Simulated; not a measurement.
# Polarisability and absorbance of two-dimensional WSO (model structure)

Wanted: the polarisability per area and the absorbance of a WSO (model structure) sheet. The cell was made here by substitution or stacking, whether or not such a phase is known.

Calculated with an electronic-structure code; DFT, PBE, plane-wave PAW, default files, scalar-relativistic, independent-particle optical response without local fields.

## (1) The structure

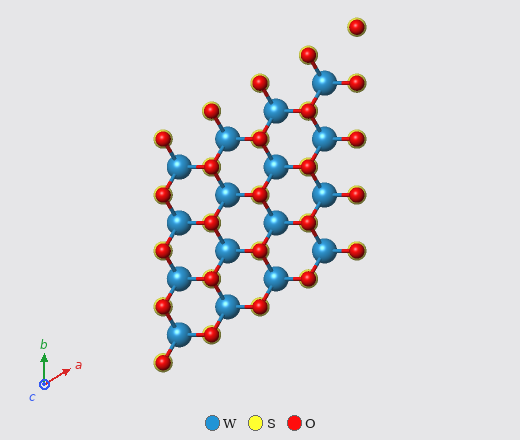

The starting structure, seen from above (tungsten blue, sulfur yellow, oxygen red). 4×4×1 cells are drawn. Bonds to atoms that aren't drawn are left out. Some periodic images of atoms are drawn too.

The cell holds 3 atoms: 1 W, 1 S and 1 O. Cell: a = 2.860 Å, b = 2.860 Å, c = 29.470 Å, α = 90.0°, β = 90.0°, γ = 60.0°. The S of the upper face replaced by O in a single layer of WS2. Vacuum lies along c. The height across the vacuum is the one that the program set for its solve, not the one typed.

## (2) Relaxation

Spectra hang on bond lengths, so the cell is first brought to its minimum.

This step: DFT, PBE, plane-wave PAW, default files, scalar-relativistic, relaxation.

File input.yaml:

```yaml
crystal:
  lattice:
    - [2.86002742, 0.0, 0.0]
    - [1.43001371, 2.47685641, 0.0]
    - [0.0, 0.0, 19.130357]
  atoms:
    - { symbol: W, position: [0.33333333, 0.33333333, 0.49911008] }
    - { symbol: S, position: [0.0, 0.0, 0.4259033] }
    - { symbol: O, position: [0.0, 0.0, 0.5740967] }
  periodic: [true, true, false]
kpoints:
  mp_grid: { grid: [9, 9, 1] }
scf:
  occupations: { method: fermi_dirac, width: 0.05 }
hamiltonian:
  xc: pbe
  pseudopotentials: { kind: paw }
output:
  forces: true
  stress: true
relax:
  f_tol: 0.02
  max_steps: 50
  cell: {}
```

Run with:

```
$ dft run input.yaml --threads 4 --pin off --max-ram 8192MiB --backend cpu --events-out ev --progress --plain --runs-dir out
```

Numbers of over 12 decimals in the logs are rounded to 6 here.

What it wrote:

```text
Warning: crystal.periodic: the lattice vector that does not repeat stood 0.000° off the slab's normal, 19.130 Å along it as the deck builds it. The run solves the slab on a vector along the normal, 29.470 Å long, with every atom where it was (on the deck's vector they left 16.30 Å outside them, and the widest stretch free of ions among them is 1.43 Å). A fractional position that the run reports is one of the run's ce [...]
crystal.periodic: the lattice vector that does not repeat stood 0.000° off the slab's normal, 19.130 Å along it as the deck builds it. The run solves the slab on a vector along the normal, 29.470 Å long, with every atom where it was (on the deck's vector they left 16.30 Å outside them, and the widest stretch free of ions among them is 1.43 Å). A fractional position that the run reports is one of the run's cell, which [...]
Engine: dft, aarch64-unknown-linux-gnu
Pseudopotentials: kind: paw
Pseudopotential: W, paw, valence charge 14, recommended cutoff 420 eV (normal), W.paw
Pseudopotential: S, paw, valence charge 6, recommended cutoff 420 eV (normal), S.paw
Pseudopotential: O, paw, valence charge 6, recommended cutoff 420 eV (normal), O.paw
Functional definition: PBE
  parameter kappa = 0.804
  parameter beta = 0.066725
  exchange = pbe_x(kappa = kappa, mu = beta*pi^2/3)
  correlation = pbe_c(beta = beta)
Crystal: 3 atoms, lattice volume = 208.762 Å³
Basis set: ecut = 420 eV, 4083 PW (Γ), exchange–correlation on 40×40×400 points (8 copies of the dense FFT grid, shifted against one another)
Bands: 17, of which v1, the nominal top of the filled ones, is band 13 counted from 1 (12 counted from 0)
Symmetry: 6 space group operations
Space group: P3m1 (ITA 156), of the structure as read, at distance tolerance 5.9e-5 Å
k-points: 12 of 81 (time reversal used)
Non-local potential: W, projectors of the file, l = 0: 3, l = 1: 2, l = 2: 2, l = 3: 1
Non-local potential: S, projectors of the file, l = 0: 2, l = 1: 2, l = 2: 2
Non-local potential: O, projectors of the file, l = 0: 2, l = 1: 2, l = 2: 1
PAW form: soft (Blöchl's): semilocal exchange-correlation on the pseudo side does not see the compensation charge
PAW one-centre angular grid: W, 590 points (default); XC on 64 Gauss nodes
PAW one-centre angular grid: S, 110 points (default); XC on 64 Gauss nodes
PAW one-centre angular grid: O, 110 points (default); XC on 64 Gauss nodes
Initial density: superposition of atomic densities (neutral atoms: chi_scale 0, normalization atom), corrected by the library's trained network
Initial wavefunctions: pseudopotential atomic-orbital guess
Functional: x = pbe(κ = 0.804, μ = 0.219515), c = pbe(β = 0.066725)
SCF iter   1: F=—  HF=-11853.947299 eV  |F-HF|=—  |Δ(HF+E_count)|=         —  Δρ=1.30e-2  dr2=1.71e0  ethr=1.77e-3  ⟨swp⟩=15.5  Hψ=2230  notcnv=0
preconditioner: auto → Resta (q_TF=auto, 1.928 Å⁻¹)  ε∞=2.1  [insulator: Δε(μ)=2.135 eV  Ē_g=10.376 eV  σ=0.050 eV  W_gap=1.00  n_scr=18 (ndim 8)  ℏωp=10.9 eV  f_vac=0.788  D(μ)=0.00/eV (n_scr^D=0)  ε∞_Penn≈2.1  vacuum switching on, ρ_ref=7.8e-3 e/Å³]
SCF iter   2: F=—  HF=-11854.437273 eV  |F-HF|=—  |Δ(HF+E_count)|=   4.90e-1  Δρ=2.93e-2  dr2=6.09e0  ethr=1.77e-3  ⟨swp⟩=6.3  Hψ=762  notcnv=0  recentre
SCF iter   3: F=—  HF=-11853.800666 eV  |F-HF|=—  |Δ(HF+E_count)|=   6.37e-1  Δρ=3.15e-3  dr2=1.22e-2  ethr=1.77e-3  ⟨swp⟩=5.3  Hψ=617  notcnv=0
SCF iter   4: F=—  HF=-11853.808476 eV  |F-HF|=—  |Δ(HF+E_count)|=   7.81e-3  Δρ=3.20e-3  dr2=5.31e-2  ethr=4.67e-5  ⟨swp⟩=4.2  Hψ=749  notcnv=0
SCF iter   5: F=—  HF=-11853.803094 eV  |F-HF|=—  |Δ(HF+E_count)|=   5.38e-3  Δρ=6.73e-4  dr2=6.12e-3  ethr=4.67e-5  ⟨swp⟩=3.2  Hψ=402  notcnv=0
SCF iter   6: F=—  HF=-11853.802698 eV  |F-HF|=—  |Δ(HF+E_count)|=   3.96e-4  Δρ=2.90e-4  dr2=4.21e-4  ethr=2.35e-5  ⟨swp⟩=2.5  Hψ=297  notcnv=0
SCF iter   7: F=—  HF=-11853.802674 eV  |F-HF|=—  |Δ(HF+E_count)|=   2.42e-5  Δρ=8.36e-5  dr2=3.36e-5  ethr=1.62e-6  ⟨swp⟩=3.8  Hψ=472  notcnv=0
SCF iter   8: F=—  HF=-11853.802605 eV  |F-HF|=—  |Δ(HF+E_count)|=   6.87e-5  Δρ=1.14e-5  dr2=4.74e-7  ethr=1.29e-7  ⟨swp⟩=3.8  Hψ=481  notcnv=0
SCF iter   9: F=-11853.802605 eV  HF=-11853.802605 eV  |F-HF|=2.25e-8  |Δ(HF+E_count)|=   7.44e-8  Δρ=4.95e-6  dr2=6.64e-8  ethr=3.85e-10  ⟨swp⟩=9.8  Hψ=1314  notcnv=0
SCF 1 converged in 9 iterations: F = -11853.802605 eV  dr2 = 6.64e-8
  greatest PAW one-centre occupation: 0.999 electrons in one spin orbital (limit 2), on the W atom at site 0 (counted from 0), in its partial waves of l = 0
relax step   1: F+E_penalty+E_count = -11853.80260519 eV  Δ(F+E_penalty+E_count) = +0.000e0 eV  max|allowed force component| = 1.238e1 eV/Å  Δτ_max = 0.0000 Å  P = +24.342 N/m  Ω = 208.762 Å³  fix = [c, alpha, beta]  reactions: c +0.000 N/m  (9 SCF iters, dr2 threshold 1.00e-7 eV, accepted)
Crystal: 3 atoms, lattice volume = 229.689 Å³
Basis set: ecut = 420 eV, 4359 PW (Γ), exchange–correlation on 40×40×400 points (8 copies of the dense FFT grid, shifted against one another)
Initial density: handed on by an earlier stage of this run
Initial wavefunctions: those handed on with the density
iter 1 solved again at ethr=2.28e-3 eV; its pass at ethr=3.10e-3 eV (dr2=5.93e-1 eV) is discarded
SCF iter   1: F=—  HF=-11855.757227 eV  |F-HF|=—  |Δ(HF+E_count)|=         —  Δρ=1.77e-2  dr2=5.93e-1  ethr=2.28e-3  ⟨swp⟩=1.1  Hψ=2307  notcnv=0
preconditioner: auto → none  [insulator: Δε(μ)=1.455 eV  Ē_g=10.344 eV  σ=0.050 eV  W_gap=1.00  n_scr=16 (ndim 8)  ℏωp=10.4 eV  f_vac=0.789  D(μ)=0.00/eV (n_scr^D=0)  ε∞_Penn≈2.0]
SCF iter   2: F=—  HF=-11855.720105 eV  |F-HF|=—  |Δ(HF+E_count)|=   3.71e-2  Δρ=1.23e-2  dr2=7.75e-1  ethr=2.28e-3  ⟨swp⟩=4.0  Hψ=524  notcnv=0
SCF iter   3: F=—  HF=-11855.650745 eV  |F-HF|=—  |Δ(HF+E_count)|=   6.94e-2  Δρ=5.57e-3  dr2=4.71e-1  ethr=2.28e-3  ⟨swp⟩=3.9  Hψ=496  notcnv=0
SCF iter   4: F=—  HF=-11855.609869 eV  |F-HF|=—  |Δ(HF+E_count)|=   4.09e-2  Δρ=3.90e-3  dr2=3.26e-2  ethr=1.81e-3  ⟨swp⟩=3.0  Hψ=340  notcnv=0
SCF iter   5: F=—  HF=-11855.606156 eV  |F-HF|=—  |Δ(HF+E_count)|=   3.71e-3  Δρ=2.13e-3  dr2=5.33e-3  ethr=1.26e-4  ⟨swp⟩=3.1  Hψ=475  notcnv=0
SCF iter   6: F=—  HF=-11855.606945 eV  |F-HF|=—  |Δ(HF+E_count)|=   7.89e-4  Δρ=5.71e-4  dr2=3.38e-4  ethr=2.05e-5  ⟨swp⟩=3.7  Hψ=462  notcnv=0
SCF iter   7: F=—  HF=-11855.607010 eV  |F-HF|=—  |Δ(HF+E_count)|=   6.51e-5  Δρ=1.57e-4  dr2=2.58e-5  ethr=1.30e-6  ⟨swp⟩=3.3  Hψ=395  notcnv=0
SCF iter   8: F=—  HF=-11855.607037 eV  |F-HF|=—  |Δ(HF+E_count)|=   2.71e-5  Δρ=3.03e-5  dr2=1.29e-6  ethr=9.90e-8  ⟨swp⟩=3.2  Hψ=419  notcnv=0
[...]
Crystal: 3 atoms, lattice volume = 229.823 Å³
iter 1 solved again at ethr=1.07e-4 eV; its pass at ethr=3.10e-3 eV (dr2=2.79e-2 eV) is discarded
SCF iter   1: F=—  HF=-11855.671648 eV  |F-HF|=—  |Δ(HF+E_count)|=         —  Δρ=3.75e-3  dr2=2.67e-2  ethr=1.07e-4  ⟨swp⟩=3.2  Hψ=1924  notcnv=0
preconditioner: auto → none  [insulator: Δε(μ)=1.598 eV  Ē_g=10.065 eV  σ=0.050 eV  W_gap=1.00  n_scr=16 (ndim 8)  ℏωp=10.4 eV  f_vac=0.788  D(μ)=0.00/eV (n_scr^D=0)  ε∞_Penn≈2.1]
SCF iter   2: F=—  HF=-11855.662470 eV  |F-HF|=—  |Δ(HF+E_count)|=   9.18e-3  Δρ=1.03e-3  dr2=2.18e-3  ethr=1.03e-4  ⟨swp⟩=2.8  Hψ=409  notcnv=0
SCF iter   3: F=—  HF=-11855.663497 eV  |F-HF|=—  |Δ(HF+E_count)|=   1.03e-3  Δρ=1.07e-3  dr2=1.32e-2  ethr=8.39e-6  ⟨swp⟩=4.0  Hψ=534  notcnv=0
SCF iter   4: F=—  HF=-11855.662310 eV  |F-HF|=—  |Δ(HF+E_count)|=   1.19e-3  Δρ=4.29e-4  dr2=1.02e-3  ethr=8.39e-6  ⟨swp⟩=3.6  Hψ=409  notcnv=0
SCF iter   5: F=—  HF=-11855.662257 eV  |F-HF|=—  |Δ(HF+E_count)|=   5.31e-5  Δρ=2.12e-4  dr2=9.24e-5  ethr=3.92e-6  ⟨swp⟩=2.8  Hψ=301  notcnv=0
SCF iter   6: F=—  HF=-11855.662225 eV  |F-HF|=—  |Δ(HF+E_count)|=   3.21e-5  Δρ=6.83e-5  dr2=7.39e-6  ethr=3.56e-7  ⟨swp⟩=3.7  Hψ=410  notcnv=0
SCF iter   7: F=—  HF=-11855.662225 eV  |F-HF|=—  |Δ(HF+E_count)|=   5.17e-7  Δρ=2.48e-5  dr2=5.05e-7  ethr=2.84e-8  ⟨swp⟩=3.7  Hψ=457  notcnv=0
SCF iter   8: F=-11855.662225 eV  HF=-11855.662225 eV  |F-HF|=6.17e-9  |Δ(HF+E_count)|=   1.86e-7  Δρ=4.83e-6  dr2=3.60e-8  ethr=1.15e-9  ⟨swp⟩=7.9  Hψ=1055  notcnv=0
SCF 3 converged in 8 iterations: F = -11855.662225 eV  dr2 = 3.60e-8
relax step   3: F+E_penalty+E_count = -11855.66222538 eV  Δ(F+E_penalty+E_count) = -5.519e-2 eV  max|allowed force component| = 2.696e-2 eV/Å  Δτ_max = 0.0464 Å  P = +0.008 N/m  Ω = 229.823 Å³  energy of the carried Pulay correction = -8.490e-3 eV  fix = [c, alpha, beta]  reactions: c +0.000 N/m  (8 SCF iters, dr2 threshold 3.00e-7 eV, accepted)
[...]
relax step   4: F+E_penalty+E_count = -11855.66218637 eV  Δ(F+E_penalty+E_count) = +3.901e-5 eV  max|allowed force component| = 9.894e-4 eV/Å  Δτ_max = 0.0014 Å  P = -0.039 N/m  Ω = 229.985 Å³  energy of the carried Pulay correction = -8.553e-3 eV  fix = [c, alpha, beta]  reactions: c -0.000 N/m  (6 SCF iters, dr2 threshold 4.54e-8 eV, accepted)
[...]
relax step   5: F+E_penalty+E_count = -11855.67702208 eV  Δ(F+E_penalty+E_count) = -1.484e-2 eV  max|allowed force component| = 3.241e-3 eV/Å  Δτ_max = 0.0000 Å  P = +0.291 N/m  Ω = 229.985 Å³  fix = [c, alpha, beta]  reactions: c +0.000 N/m  stress off target by 2.91e-1 N/m on what of the cell is left free  SCF on the basis re-selected at this cell (its energy is not comparable with the rows above)  (10 SCF iters)
[...]
relax step   6: F+E_penalty+E_count = -11855.67701651 eV  Δ(F+E_penalty+E_count) = +5.565e-6 eV  max|allowed force component| = 1.248e-2 eV/Å  Δτ_max = 0.0013 Å  P = +0.070 N/m  Ω = 230.413 Å³  energy of the carried Pulay correction = -1.574e-4 eV  fix = [c, alpha, beta]  reactions: c +0.000 N/m  (6 SCF iters, dr2 threshold 1.28e-7 eV, accepted)
[...]
relax step   7: F+E_penalty+E_count = -11855.67698306 eV  Δ(F+E_penalty+E_count) = +3.345e-5 eV  max|allowed force component| = 6.775e-3 eV/Å  Δτ_max = 0.0004 Å  P = -0.012 N/m  Ω = 230.527 Å³  energy of the carried Pulay correction = -1.997e-4 eV  fix = [c, alpha, beta]  reactions: c -0.000 N/m  (6 SCF iters, dr2 threshold 7.38e-9 eV, accepted)
iter 1 solved again at ethr=2.87e-7 eV; its pass at ethr=3.10e-3 eV (dr2=7.47e-5 eV) is discarded
SCF iter   1: F=—  HF=-11855.677118 eV  |F-HF|=—  |Δ(HF+E_count)|=         —  Δρ=1.62e-5  dr2=3.08e-8  ethr=2.87e-7  ⟨swp⟩=6.8  Hψ=3198  notcnv=0
eigensolver tolerance schedule: the retry pair's looser diagonalisation over-reported the residual by 2423.56 of it (diagonalisation noise at 0.29 of the residual, at the tolerance the schedule requests for it); recorded, not acted on — ethr = c·dr2/N_el stays at c = 1.0e-1
SCF iter   2: F=—  HF=-11855.677174 eV  |F-HF|=—  |Δ(HF+E_count)|=   5.60e-5  Δρ=8.02e-6  dr2=1.41e-8  ethr=1.18e-10  ⟨swp⟩=6.2  Hψ=785  notcnv=0
SCF iter   3: F=—  HF=-11855.677217 eV  |F-HF|=—  |Δ(HF+E_count)|=   4.30e-5  Δρ=4.28e-6  dr2=4.64e-8  ethr=5.41e-11  ⟨swp⟩=4.5  Hψ=518  notcnv=0  recentre
SCF iter   4: F=—  HF=-11855.677231 eV  |F-HF|=—  |Δ(HF+E_count)|=   1.34e-5  Δρ=1.56e-6  dr2=2.72e-8  ethr=5.41e-11  ⟨swp⟩=3.4  Hψ=377  notcnv=0
SCF iter   5: F=—  HF=-11855.677231 eV  |F-HF|=—  |Δ(HF+E_count)|=   6.70e-7  Δρ=7.57e-7  dr2=4.13e-10  ethr=5.41e-11  ⟨swp⟩=2.8  Hψ=286  notcnv=0
SCF iter   6: F=—  HF=-11855.677232 eV  |F-HF|=—  |Δ(HF+E_count)|=   1.16e-6  Δρ=3.25e-7  dr2=3.50e-11  ethr=1.59e-12  ⟨swp⟩=4.6  Hψ=527  notcnv=0
SCF iter   7: F=-11855.677233 eV  HF=-11855.677233 eV  |F-HF|=5.03e-8  |Δ(HF+E_count)|=   5.73e-7  Δρ=9.91e-8  dr2=1.52e-11  ethr=1.00e-12  ⟨swp⟩=12.0  Hψ=1519  notcnv=0
SCF 8 converged in 7 iterations: F = -11855.677233 eV  dr2 = 1.52e-11
relax step   8: F+E_penalty+E_count = -11855.67723297 eV  Δ(F+E_penalty+E_count) = -2.499e-4 eV  max|allowed force component| = 6.777e-3 eV/Å  Δτ_max = 0.0000 Å  P = -0.011 N/m  Ω = 230.527 Å³  fix = [c, alpha, beta]  reactions: c -0.000 N/m  stress off target by 1.08e-2 N/m on what of the cell is left free  SCF on the basis re-selected at this cell (its energy is not comparable with the rows above)  (7 SCF iters)
basis re-selected at this cell: Δ(F+E_penalty+E_count) = -2.499e-4 eV, ΔP = +0.002 N/m vs the last step (what re-selecting the basis moved, of the pressure what is left beyond the Pulay correction that the steps carried, after the strain that the cell walked since its last selection, with what the two solves' SCF thresholds leave and, on support functions, any second-order correction that the steps lacked; it is no m [...]
SCF converged after 7 iterations
Free energy (F): -11855.677233 eV
Harris-Foulkes:  -11855.677233 eV  (|F-HF|=5.03e-8)
Internal energy: -11855.677233 eV  (E = F + TS)
E sigma→0 (E₀):  -11855.677233 eV
Entropy (-TS):   -0.000000 eV (-0.000 meV/atom)
Fermi energy:    -4.855361 eV
--- Per-component energies (eV) ---
  E_band       = -655.997751
  E_kinetic    = 732.618135
  E_local      = -49182.661398  (includes V_loc(G=0)·N_el)
  E_nonlocal   = 76.055443
  E_hartree    = 24151.814310
  E_xc         = -438.070391
  E_vxc        = -420.683549  (∫ρ·V_xc dr)
  E_paw        = -9320.189969  (= ΣΔE_a)
  E_vpaw       = -164.957263  (= ΣTr[D̂ρ^β])
  E_aug_tail   = 0.002362  (compensation charges beyond the density's cutoff)
  E_ewald      = 22124.754275
  E_smearing   = -0.000000  (= −TS)
  E_closure    = -0.000000  (closes the sum)
  Σ components = -11855.677233   (vs F -11855.677233, Δ=0.00e0)
--- Forces (eV/Å), atoms counted from 1 ---
  atom   1  W     -0.00000000    -0.00000000    -0.00588539
  atom   2  S      0.00000000     0.00000000     0.00677660
  atom   3  O     -0.00000000    -0.00000000    -0.00089160
  max |Σ_I F_I| component: 3.93e-7 eV/Å
--- 2D stress c σ (N/m, compression-positive) ---
       -0.010813       0.000000       0.000000
        0.000000      -0.010813      -0.000000
        0.000000      -0.000000      -0.000000
  P = ½ c Tr σ = -0.0108 N/m
--- Relaxed structure (6 steps of the walk, 6 accepted, 2 SCFs on fresh bases) ---
  F+E_penalty+E_count = -11855.67723297 eV   max|allowed force component| = 6.777e-3 eV/Å   (the final SCF, on the basis selected at the relaxed cell)
  cell:  # Å, volume = 230.5265 Å³
    - [3.005420, 0, 0]
    - [1.502710, 2.602770, 0]
    - [0, 0, 29.469985]
  atoms:
    - { symbol: W, position: [0.333333, 0.333333, 0.329690] }
    - { symbol: S, position: [-6.600033588939847e-17, -6.167905696957427e-17, 0.274207] }
    - { symbol: O, position: [-6.821425415976993e-17, -6.167905696957427e-17, 0.369246] }
```

Wall time 12 s (4 threads of Arm Neoverse V1, shared host); peak memory 0.49 GiB.

With the open boundary the program solves in a cell lengthened to 29.5 Å along the normal; volumes below are of that cell.

The steps of the relaxation:

```tsv
step	energy less that of the first step (eV)	largest force component (eV/Å)	volume (Å³)
1	0.0000	12.3849	208.76
2	-1.8044	1.5555	229.69
3	-1.8596	0.0270	229.82
4	-1.8596	0.0010	229.99
5*	-1.8744	0.0032	229.99
6	-1.8744	0.0125	230.41
7	-1.8744	0.0068	230.53
8*	-1.8746	0.0068	230.53
```

Relaxation steps marked * repeat the geometry before them on a plane-wave basis chosen anew for their cell, so energy and pressure can jump there.

Forces are held to the 6 operations that the run works with; a distortion that breaks them can't arise in this run.

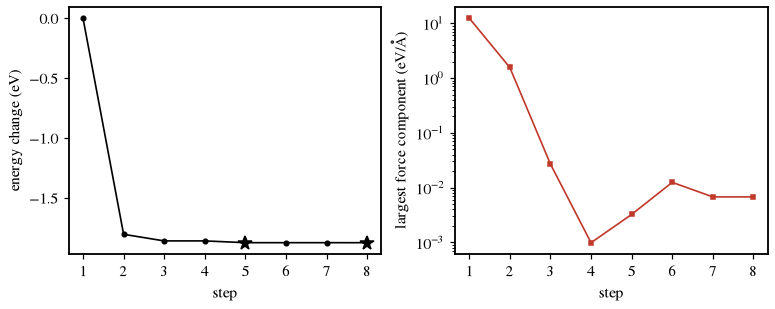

Energy and largest force along the relaxation. Stars mark steps on a basis chosen anew.

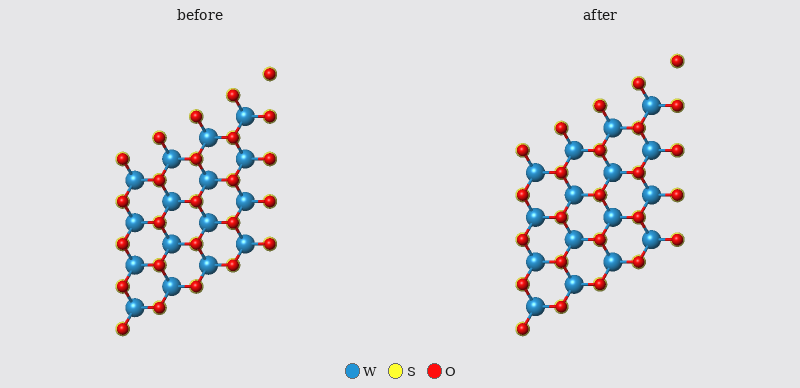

Before and after, at one scale. Bonds to atoms that aren't drawn are left out.

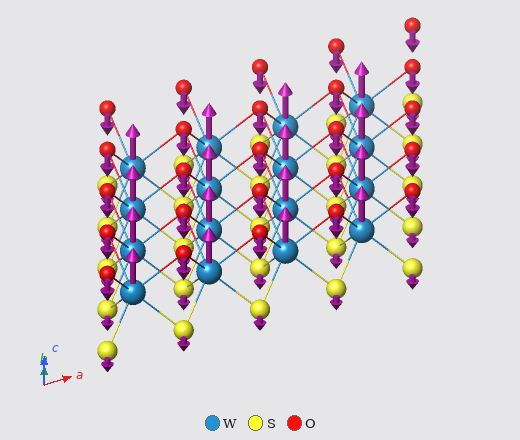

Displacements in the relaxation, exaggerated, measured against the changing cell; the longest in the cell stands for 0.17 Å. Bonds to atoms that aren't drawn are left out. 4×4×1 cells are drawn. Some periodic images of atoms are drawn too.

```tsv
cell as run	before	after	change
a (Å)	2.860	3.005	+5.1 %
b (Å)	2.860	3.005	+5.1 %
```

The atoms that moved most (Å, along periodic axes as changes of fractional coordinates times the final cell, across vacuum about the mean position):

```tsv
atom	dx	dy	dz	length
W1	0.000	0.000	0.168	0.168
O3	0.000	0.000	-0.101	0.101
S2	0.000	0.000	-0.067	0.067
```

The relaxed structure:

```
W S O
1.0
     3.00542    0.00000    0.00000
     1.50271    2.60277    0.00000
     0.00000    0.00000   29.46999
W S O
1 1 1
Direct
  0.33333 0.33333 0.32969
  0.00000 0.00000 0.27421
  0.00000 0.00000 0.36925
```

The relaxation ends with a largest force component of 0.0068 eV/Å.

(Continued in part 2 of 2.)

[Logs are printed without paths, hosts, clocks, repeated set-up lines and the standing remarks that a program may print on its own settings, such as how far it seeks lower states.]

[Hosts, paths, dates, database ids (printed as entryN), source tags and the programs' standing remarks are cut or masked in the printed files.]
